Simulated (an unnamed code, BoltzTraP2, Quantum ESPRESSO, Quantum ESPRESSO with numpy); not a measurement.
# Quantum ESPRESSO and the unnamed code on the carriers of AlP, part 2 of 4

How far can the band-edge numbers of AlP be trusted? Compute them twice, with different programs.

Quantum ESPRESSO 7.5 and the unnamed code; DFT LDA, scalar-relativistic, plane waves, GBRV ultrasoft pseudopotentials (the session's first sound run).

So far. Step 2 (Ground state, Quantum ESPRESSO): At this level the gap is 1.43 eV on the k-mesh of the self-consistent run, which can miss the band edges.

The database entry behind the starting cell differs from later determinations by our own check (0.1 to 0.3 % short, probably kX units), so it need not match the best structure at ambient conditions.

## 3. Bands over the whole zone, Quantum ESPRESSO

Transport needs the bands over the whole zone. They are solved at fixed density on 20×20×20 points, with empty bands.

The input, nscf.in:

```
&control
  verbosity = 'high'
   calculation = 'nscf'
   prefix = 'x'
   outdir = './tmp'
   pseudo_dir = './pseudo'
/
&system
  nbnd = 12
   ibrav = 0
   nat = 2
   ntyp = 2
   ecutwfc = 40.0
   ecutrho = 240.0
   occupations = 'fixed'
/
&electrons
  diago_full_acc = .true.
  diago_thr_init = 1.0d-9
   conv_thr = 1.0d-12
   mixing_beta = 0.7
   electron_maxstep = 100
/
ATOMIC_SPECIES
 Al     26.9815  Al.upf
 P      30.9738  P.upf
CELL_PARAMETERS angstrom
     0.000000000    2.725500000    2.725500000
     2.725500000    0.000000000    2.725500000
     2.725500000    2.725500000    0.000000000
ATOMIC_POSITIONS crystal
 Al     0.000000000   0.000000000   0.000000000
 P      0.250000000   0.250000000   0.250000000
K_POINTS automatic
 20 20 20 0 0 0
```

Started as:

```console
OMP_NUM_THREADS=1 mpirun -n 4 pw.x -nk 4 -in nscf.in > nscf.out
```

The program printed:

```text
[banner, memory and clock lines left out]
Program PWSCF v.7.5

     Atomic positions and unit cell read from directory:
     ./tmp/x.save/

     Message from routine setup:
     using ibrav=0 with symmetry is DISCOURAGED, use correct ibrav instead

     G-vector sticks info

     bravais-lattice index     =            0
     lattice parameter (alat)  =       7.2838  a.u.
     unit-cell volume          =     273.2531 (a.u.)^3
     number of atoms/cell      =            2
     number of atomic types    =            2
     number of electrons       =         8.00
     number of Kohn-Sham states=           12
     kinetic-energy cutoff     =      40.0000  Ry
     charge density cutoff     =     240.0000  Ry
     Exchange-correlation=  SLA  PZ   NOGX NOGC
                           (   1   1   0   0   0   0   0)

     celldm(1)=   7.283834  celldm(2)=   0.000000  celldm(3)=   0.000000
     celldm(4)=   0.000000  celldm(5)=   0.000000  celldm(6)=   0.000000

     crystal axes: (cart. coord. in units of alat)
               a(1) = (   0.000000   0.707107   0.707107 )
               a(2) = (   0.707107   0.000000   0.707107 )
               a(3) = (   0.707107   0.707107   0.000000 )

     reciprocal axes: (cart. coord. in units 2 pi/alat)
               b(1) = ( -0.707107  0.707107  0.707107 )
               b(2) = (  0.707107 -0.707107  0.707107 )
               b(3) = (  0.707107  0.707107 -0.707107 )

     PseudoPot. # 1 for Al read from file:
     ./pseudo/Al.upf
     Pseudo is Ultrasoft + core correction, Zval =  3.0
     Using radial grid of  893 points,  3 beta functions with:
                l(1) =   0
                l(2) =   1
                l(3) =   2
     Q(r) pseudized with  8 coefficients,  rinner =    0.900   0.900   0.900
                                                       0.900   0.900

     PseudoPot. # 2 for P  read from file:
     ./pseudo/P.upf
     Pseudo is Ultrasoft + core correction, Zval =  5.0
     Using radial grid of  903 points,  6 beta functions with:
                l(1) =   0
                l(2) =   0
                l(3) =   1
                l(4) =   1
                l(5) =   2
                l(6) =   2
     Q(r) pseudized with  8 coefficients,  rinner =    1.300   1.300   1.300
                                                       1.300   1.300

     atomic species   valence    mass     pseudopotential
     Al                3.00    26.98150     Al( 1.00)
     P                 5.00    30.97380     P ( 1.00)

     24 Sym. Ops. (no inversion) found

   Cartesian axes

     site n.     atom                  positions (alat units)
         1        Al     tau(   1) = (   0.0000000   0.0000000   0.0000000  )
         2        P      tau(   2) = (   0.3535534   0.3535534   0.3535534  )

   Crystallographic axes

     site n.     atom                  positions (cryst. coord.)
         1        Al     tau(   1) = (  0.0000000  0.0000000  0.0000000  )
         2        P      tau(   2) = (  0.2500000  0.2500000  0.2500000  )

     number of k points=   256
                       cart. coord. in units 2pi/alat
        k(    1) = (   0.0000000   0.0000000   0.0000000), wk =   0.0002500
        k(    2) = (   0.0353553   0.0353553  -0.0353553), wk =   0.0020000
        k(    3) = (   0.0707107   0.0707107  -0.0707107), wk =   0.0020000
        k(    4) = (   0.1060660   0.1060660  -0.1060660), wk =   0.0020000
        k(    5) = (   0.1414214   0.1414214  -0.1414214), wk =   0.0020000
        k(    6) = (   0.1767767   0.1767767  -0.1767767), wk =   0.0020000
        [...]

                       cryst. coord.
        k(    1) = (   0.0000000   0.0000000   0.0000000), wk =   0.0002500
        k(    2) = (  -0.0000000  -0.0000000   0.0500000), wk =   0.0020000
        k(    3) = (  -0.0000000  -0.0000000   0.1000000), wk =   0.0020000
        k(    4) = (   0.0000000   0.0000000   0.1500000), wk =   0.0020000
        k(    5) = (  -0.0000000  -0.0000000   0.2000000), wk =   0.0020000
        k(    6) = (   0.0000000   0.0000000   0.2500000), wk =   0.0020000
        [...]

     Dense  grid:    17153 G-vectors     FFT dimensions: (  36,  36,  36)

     Smooth grid:     9377 G-vectors     FFT dimensions: (  30,  30,  30)

     The potential is recalculated from file :
     ./tmp/x.save/charge-density

     Starting wfcs are    8 randomized atomic wfcs +    4 random wfcs

     Band Structure Calculation
     Davidson diagonalization with overlap

     Computing kpt #:     1  of    64 on this pool

     Computing kpt #:     2  of    64 on this pool

     Computing kpt #:     3  of    64 on this pool

     Computing kpt #:     4  of    64 on this pool

     Computing kpt #:     5  of    64 on this pool

     Computing kpt #:     6  of    64 on this pool

     Computing kpt #:     7  of    64 on this pool

     Computing kpt #:     8  of    64 on this pool

     Computing kpt #:     9  of    64 on this pool

     Computing kpt #:    10  of    64 on this pool

     Computing kpt #:    11  of    64 on this pool

     Computing kpt #:    12  of    64 on this pool

     Computing kpt #:    13  of    64 on this pool

     Computing kpt #:    14  of    64 on this pool

     Computing kpt #:    15  of    64 on this pool

     Computing kpt #:    16  of    64 on this pool

[...]
Computing kpt #:    57  of    64 on this pool

     Computing kpt #:    58  of    64 on this pool

     Computing kpt #:    59  of    64 on this pool

     Computing kpt #:    60  of    64 on this pool

     Computing kpt #:    61  of    64 on this pool

     Computing kpt #:    62  of    64 on this pool

     Computing kpt #:    63  of    64 on this pool

     Computing kpt #:    64  of    64 on this pool

     ethr =  1.00E-09,  avg # of iterations = 64.4

     End of band structure calculation

          k = 0.0000 0.0000 0.0000 (  1211 PWs)   bands (ev):

    -6.6916   4.8770   4.8770   4.8770   7.9882   9.3297   9.3297   9.3297
    13.6773  13.6773  14.7844  16.9762

          k = 0.0354 0.0354-0.0354 (  1209 PWs)   bands (ev):

    -6.6633   4.6146   4.8499   4.8499   8.1647   9.3577   9.3825   9.3825
    13.5598  13.5598  14.9258  16.8345

          k = 0.0707 0.0707-0.0707 (  1191 PWs)   bands (ev):

    -6.5793   3.9928   4.7749   4.7749   8.4040   9.5247   9.5247   9.5864
    13.3008  13.3008  15.2867  16.5462

          k = 0.1061 0.1061-0.1061 (  1173 PWs)   bands (ev):

    -6.4417   3.2274   4.6671   4.6671   8.3887   9.7094   9.7094  10.1608
    13.0629  13.0629  15.5099  16.5694

     [... levels at further points cut ...]
          k =-0.7071 0.3536 0.0000 (  1176 PWs)   bands (ev):

    -4.2480  -0.1234   1.6305   1.9836   9.1053  10.7017  10.8852  11.1271
    15.9821  16.6966  18.0324  18.9525

     highest occupied, lowest unoccupied level (ev):     4.8770    6.3113

     XML data file, pseudopotentials, collected wavefunctions
```

This step gave:

| Quantity | Value |
| --- | --- |
| gap on the band mesh | 1.434 eV |

## 4. Effective masses, Quantum ESPRESSO

Central differences along 13 directions give the curvature at each extremum. Two step lengths are used, which the caption names.

bands.in, as its differences from nscf.in of step 3:

```diff
@@ -2,3 +2,3 @@
   verbosity = 'high'
-   calculation = 'nscf'
+   calculation = 'bands'
    prefix = 'x'
@@ -33,3 +33,12 @@
  P      0.250000000   0.250000000   0.250000000
-K_POINTS automatic
- 20 20 20 0 0 0
+K_POINTS crystal
+ 106
+   0.000000000 -0.500000000 -0.500000000 1
+   0.000000000 -0.482648928 -0.482648928 1
+   0.017351072 -0.500000000 -0.482648928 1
+   0.017351072 -0.482648928 -0.500000000 1
+   0.012269061 -0.487730939 -0.475461879 1
+  -0.012269061 -0.487730939 -0.500000000 1
+   0.012269061 -0.475461879 -0.487730939 1
+  -0.012269061 -0.500000000 -0.487730939 1
+      [... 98 more points cut here ...]
```

Started as:

```console
OMP_NUM_THREADS=1 mpirun -n 4 pw.x -nk 4 -in bands.in > bands.out
```

The program printed:

```text
[banner, memory and clock lines left out]
Program PWSCF v.7.5

     Atomic positions and unit cell read from directory:
     ./tmp/x.save/

     Message from routine setup:
     using ibrav=0 with symmetry is DISCOURAGED, use correct ibrav instead

     G-vector sticks info

     bravais-lattice index     =            0
     lattice parameter (alat)  =       7.2838  a.u.
     unit-cell volume          =     273.2531 (a.u.)^3
     number of atoms/cell      =            2
     number of atomic types    =            2
     number of electrons       =         8.00
     number of Kohn-Sham states=           12
     kinetic-energy cutoff     =      40.0000  Ry
     charge density cutoff     =     240.0000  Ry
     Exchange-correlation=  SLA  PZ   NOGX NOGC
                           (   1   1   0   0   0   0   0)

     celldm(1)=   7.283834  celldm(2)=   0.000000  celldm(3)=   0.000000
     celldm(4)=   0.000000  celldm(5)=   0.000000  celldm(6)=   0.000000

     crystal axes: (cart. coord. in units of alat)
               a(1) = (   0.000000   0.707107   0.707107 )
               a(2) = (   0.707107   0.000000   0.707107 )
               a(3) = (   0.707107   0.707107   0.000000 )

     reciprocal axes: (cart. coord. in units 2 pi/alat)
               b(1) = ( -0.707107  0.707107  0.707107 )
               b(2) = (  0.707107 -0.707107  0.707107 )
               b(3) = (  0.707107  0.707107 -0.707107 )

     PseudoPot. # 1 for Al read from file:
     ./pseudo/Al.upf
     Pseudo is Ultrasoft + core correction, Zval =  3.0
     Using radial grid of  893 points,  3 beta functions with:
                l(1) =   0
                l(2) =   1
                l(3) =   2
     Q(r) pseudized with  8 coefficients,  rinner =    0.900   0.900   0.900
                                                       0.900   0.900

     PseudoPot. # 2 for P  read from file:
     ./pseudo/P.upf
     Pseudo is Ultrasoft + core correction, Zval =  5.0
     Using radial grid of  903 points,  6 beta functions with:
                l(1) =   0
                l(2) =   0
                l(3) =   1
                l(4) =   1
                l(5) =   2
                l(6) =   2
     Q(r) pseudized with  8 coefficients,  rinner =    1.300   1.300   1.300
                                                       1.300   1.300

     atomic species   valence    mass     pseudopotential
     Al                3.00    26.98150     Al( 1.00)
     P                 5.00    30.97380     P ( 1.00)

     24 Sym. Ops. (no inversion) found

   Cartesian axes

     site n.     atom                  positions (alat units)
         1        Al     tau(   1) = (   0.0000000   0.0000000   0.0000000  )
         2        P      tau(   2) = (   0.3535534   0.3535534   0.3535534  )

   Crystallographic axes

     site n.     atom                  positions (cryst. coord.)
         1        Al     tau(   1) = (  0.0000000  0.0000000  0.0000000  )
         2        P      tau(   2) = (  0.2500000  0.2500000  0.2500000  )

     number of k points=   106
                       cart. coord. in units 2pi/alat
        k(    1) = (  -0.7071068   0.0000000   0.0000000), wk =   0.0188679
        k(    2) = (  -0.6825687  -0.0000000   0.0000000), wk =   0.0188679
        k(    3) = (  -0.7071068   0.0245381  -0.0000000), wk =   0.0188679
        k(    4) = (  -0.7071068  -0.0000000   0.0245381), wk =   0.0188679
        k(    5) = (  -0.6897557   0.0173511   0.0000000), wk =   0.0188679
        k(    6) = (  -0.6897557  -0.0173511   0.0000000), wk =   0.0188679
        [...]

                       cryst. coord.
        k(    1) = (   0.0000000  -0.5000000  -0.5000000), wk =   0.0188679
        k(    2) = (   0.0000000  -0.4826489  -0.4826489), wk =   0.0188679
        k(    3) = (   0.0173511  -0.5000000  -0.4826489), wk =   0.0188679
        k(    4) = (   0.0173511  -0.4826489  -0.5000000), wk =   0.0188679
        k(    5) = (   0.0122691  -0.4877309  -0.4754619), wk =   0.0188679
        k(    6) = (  -0.0122691  -0.4877309  -0.5000000), wk =   0.0188679
        [...]

     Dense  grid:    17153 G-vectors     FFT dimensions: (  36,  36,  36)

     Smooth grid:     9377 G-vectors     FFT dimensions: (  30,  30,  30)

     The potential is recalculated from file :
     ./tmp/x.save/charge-density

     Starting wfcs are    8 randomized atomic wfcs +    4 random wfcs

     Band Structure Calculation
     Davidson diagonalization with overlap

     Computing kpt #:     1  of    27 on this pool

     Computing kpt #:     2  of    27 on this pool

     Computing kpt #:     3  of    27 on this pool

     Computing kpt #:     4  of    27 on this pool

     Computing kpt #:     5  of    27 on this pool

     Computing kpt #:     6  of    27 on this pool

     Computing kpt #:     7  of    27 on this pool

     Computing kpt #:     8  of    27 on this pool

     Computing kpt #:     9  of    27 on this pool

     Computing kpt #:    10  of    27 on this pool

     Computing kpt #:    11  of    27 on this pool

     Computing kpt #:    12  of    27 on this pool

     Computing kpt #:    13  of    27 on this pool

     Computing kpt #:    14  of    27 on this pool

     Computing kpt #:    15  of    27 on this pool

     Computing kpt #:    16  of    27 on this pool

[...]
Computing kpt #:    20  of    27 on this pool

     Computing kpt #:    21  of    27 on this pool

     Computing kpt #:    22  of    27 on this pool

     Computing kpt #:    23  of    27 on this pool

     Computing kpt #:    24  of    27 on this pool

     Computing kpt #:    25  of    27 on this pool

     Computing kpt #:    26  of    27 on this pool

     Computing kpt #:    27  of    27 on this pool

     ethr =  1.00E-09,  avg # of iterations = 64.2

     End of band structure calculation

          k =-0.7071 0.0000 0.0000 (  1162 PWs)   bands (ev):

    -4.3012  -0.5182   2.7267   2.7267   6.3113   7.1949  15.7585  15.7585
    16.6878  16.8540  16.8540  17.7010

          k =-0.6826-0.0000 0.0000 (  1162 PWs)   bands (ev):

    -4.3149  -0.4996   2.7310   2.7310   6.3190   7.2024  15.6658  15.6658
    16.6461  16.9490  16.9490  17.6390

          k =-0.7071 0.0245-0.0000 (  1162 PWs)   bands (ev):

    -4.3006  -0.5146   2.7123   2.7150   6.3364   7.2202  15.6769  15.7446
    16.4303  16.8266  17.0868  17.7759

          k =-0.7071-0.0000 0.0245 (  1162 PWs)   bands (ev):

    -4.3006  -0.5146   2.7123   2.7150   6.3364   7.2202  15.6769  15.7446
    16.4303  16.8266  17.0868  17.7759

     [... levels at further points cut ...]
          k = 0.0106-0.0106-0.0106 (  1209 PWs)   bands (ev):

    -6.6890   4.8516   4.8745   4.8745   8.0068   9.3312   9.3346   9.3346
    13.6659  13.6659  14.7975  16.9623

     XML data file, pseudopotentials, collected wavefunctions
```

This step gave:

- gap: 1.434 eV
- least direct gap at the extrema: 3.111 eV

Principal masses from central differences at 0.008 and 0.03 1/Å; none where several bands meet, where no mass tensor could be fitted or where the gap at the point is too small for a parabola; 0.04 and 0.08 1/Å away from Γ, where the plane-wave count jumps with k. Band extrema:

```csv
band,point,k1,k2,k3,valleys in the zone,degeneracy,E - E_VBM (eV),direct gap there (eV),m1 (m_e),m2 (m_e),m3 (m_e),DOS mass of one valley (m_e),conductivity mass (m_e),non-parabolicity (1/eV)
conduction,X,0,-0.5,-0.5,3,1,1.434,3.584,0.246,0.246,0.783,0.362,0.319,-
valence,Γ,0,0,0,1,3,0,3.111,-,-,-,-,-,-
```

Cartesian directions of the cell. Directional masses, by row:

```csv
band,point,branch from the edge,offset from the edge (eV),m along 100 (m_e),m along 010 (m_e),m along 001 (m_e),m along 110 (m_e),m along 101 (m_e),m along 011 (m_e),m along 111 (m_e)
conduction,X,1,0,0.795,0.243,0.243,0.372,0.372,0.249,0.32
valence,Γ,1,0,0.533,0.533,0.533,6.42,6.42,6.42,1.37
valence,Γ,2,0,0.533,0.533,0.533,0.533,0.533,0.533,1.37
valence,Γ,3,0,0.193,0.193,0.193,0.145,0.145,0.145,0.134
```

The refined gap is 1.434 eV, within a few meV of the value on the ground-state mesh. The valence top is threefold here, which spin–orbit coupling would split.

## 5. Transport from the interpolated bands, Quantum ESPRESSO

Boltzmann transport with one relaxation time: doping only moves the chemical potential, and τ drops out of the Seebeck and Hall coefficients.

This step: DFT LDA, scalar-relativistic, plane waves, GBRV ultrasoft pseudopotentials (Quantum ESPRESSO with numpy post-processing).

Numbers from this step:

```
hole density-of-states mass at 300 K     : 2.27 m_e, all valleys
electron density-of-states mass at 300 K : 0.771 m_e, all valleys; rough where light
gap used                                 : 1.434 eV
```

Mean of the diagonal. The Seebeck coefficient by n-type doping:

```csv
n-type doping (cm^-3),300 K (μV/K),600 K (μV/K),900 K (μV/K)
1.0e17,-655,-747,-755
1.0e18,-457,-549,-607
3.0e18,-363,-455,-513
1.0e19,-262,-352,-410
3.0e19,-176,-261,-317
1.0e20,-98.5,-169,-221
3.0e20,-53.1,-102,-144
1.0e21,-28.5,-56.9,-84.6
```

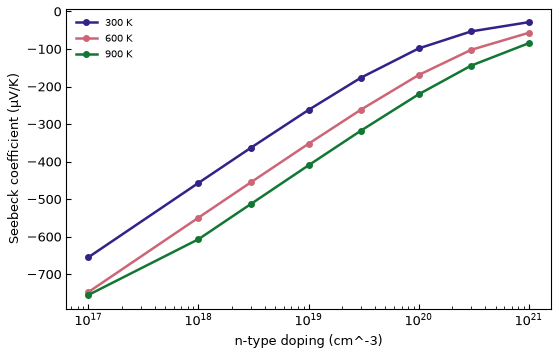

Seebeck coefficient, plotted against n-type doping.

Mean of the diagonal. Table of Seebeck coefficient by p-type doping:

```csv
p-type doping (cm^-3),300 K (μV/K),600 K (μV/K),900 K (μV/K)
1.0e17,801,882,814
1.0e18,603,683,733
3.0e18,508,589,640
1.0e19,405,485,536
3.0e19,311,391,442
1.0e20,210,289,340
3.0e20,125,200,248
1.0e21,63,116,157
```

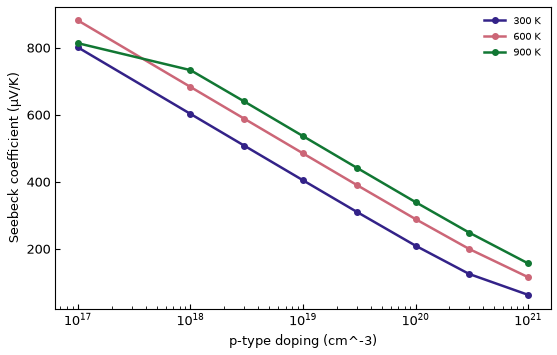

Seebeck coefficient, plotted against p-type doping.

Settings: bands on 20×20×20 points, 1607 star functions (5 a point), sums on 120×120×120; no shift of the gap.

(Part 2 of 4 ends here.)

[Launcher and loader lines and one remark on files are left out of these logs.]

[Logs are printed without paths, hosts, clocks, repeated set-up lines and the standing remarks that a program may print on its own settings, such as how far it seeks lower states.]

[Hosts, paths, dates, database ids (printed as entryN), source tags and the programs' standing remarks are cut or masked in the printed files.]
